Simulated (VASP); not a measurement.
# CaO (Lime): electronic free energy of the static lattice less the lowest against volume, fitted and tested on a withheld row

System: CaO (Lime), 1 Ca and 1 O in the cell, space group Fm-3m. From the study “A VASP study of CaO (Lime) (PBE + D3(BJ)): structure first, properties next”.

Method: PBE with D3(BJ); plane waves and PAW (Ca_sv, O) (VASP 6.6.1). Settings shared by all rows: PAW datasets (Ca_sv, O), PAW release PBE 64, 8×8×8 k-mesh, ENCUT 520 eV, ISMEAR 0, SIGMA 0.05 eV. Semilocal functionals usually underestimate gaps. No search among competing phases was made, and a listed structure need not be the one stable at ambient conditions. All values are for a static lattice at zero temperature.

Each row is one run; the cell is scaled evenly and the fractional positions agree within 0.0002.

Results; the value marked ? is withheld:

```csv
volume (Å³/atom),electronic free energy of the static lattice less the lowest (meV/atom)
12.932,20.38
13.207,8.95
13.482,?
13.757,0.00
14.032,1.58
14.307,6.66
14.583,14.87
```

Q: Choose a law, fit it, and give the withheld electronic free energy of the static lattice less the lowest (volume = 13.482 Å³/atom).

**Law.** Energy against volume follows the Birch–Murnaghan form, which is a polynomial in the Eulerian strain: third order, a cubic in t = (V/13.757)^(−2/3) − 1. In symbols, E = c0 + c1 t + c2 t² + c3 t³, with electronic free energy of the static lattice less the lowest in meV/atom.

**Fit.** Least squares on 6 rows gives c0 = 0.0087801, c1 = 22.1828, c2 = 10887.5 and c3 = 2051.09.

```csv
volume (Å³/atom),t,computed,fit,computed − fit
12.932,0.04209,20.38,20.384,-0.004
13.207,0.027574,8.95,8.941,0.009
13.757,0,0.00,0.009,-0.009
14.032,-0.013108,1.58,1.584,-0.004
14.307,-0.025796,6.66,6.646,0.014
14.583,-0.038127,14.87,14.876,-0.006
```

The slope vanishes at t = -0.001019, so the minimum lies at V = 13.757 × (1 + t)^(−3/2) = 13.78 Å³/atom. There B = V d²E/dV² = (4/9)(1 + t)² (d²E/dt²) / V = 112 GPa.

**Prediction.** At volume = 13.482 Å³/atom, t = 0.013553, so the law predicts 2.314 meV/atom. The computed value is 2.32 meV/atom, within one unit of its last digit of the prediction. The row lies between fitted rows, so this is an interpolation. The miss is of the size of the rounding of the printed values.

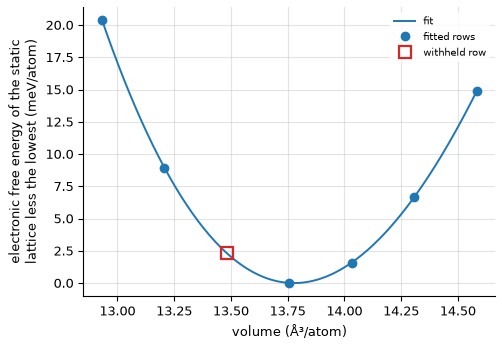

The rows, the fitted law and the withheld row.

Measured cost of this study's runs, whether or not they are used above (VASP, SCF, PBE+D3(BJ), CaO, 2 atoms, k-mesh 8×8×8, cutoff 520 eV): 4 runs, 5 s each, on 2 MPI ranks of Intel Xeon Platinum 8488C (Sapphire Rapids), shared host.

[Lines on the potential files, build, host, timing and source positions are cut from VASP's logs without a mark.]

[Logs are printed without paths, hosts, clocks, repeated set-up lines and the standing remarks that a program may print on its own settings, such as how far it seeks lower states.]

[Hosts, paths, dates, database ids (printed as entryN), source tags and the programs' standing remarks are cut or masked in the printed files.]

[A measured line is paired with the nearest computed mode of its activity, which favours agreement.]

[In band tables of VASP the shares of atoms and orbitals are scaled to a sum of 1 inside the atoms' spheres.]
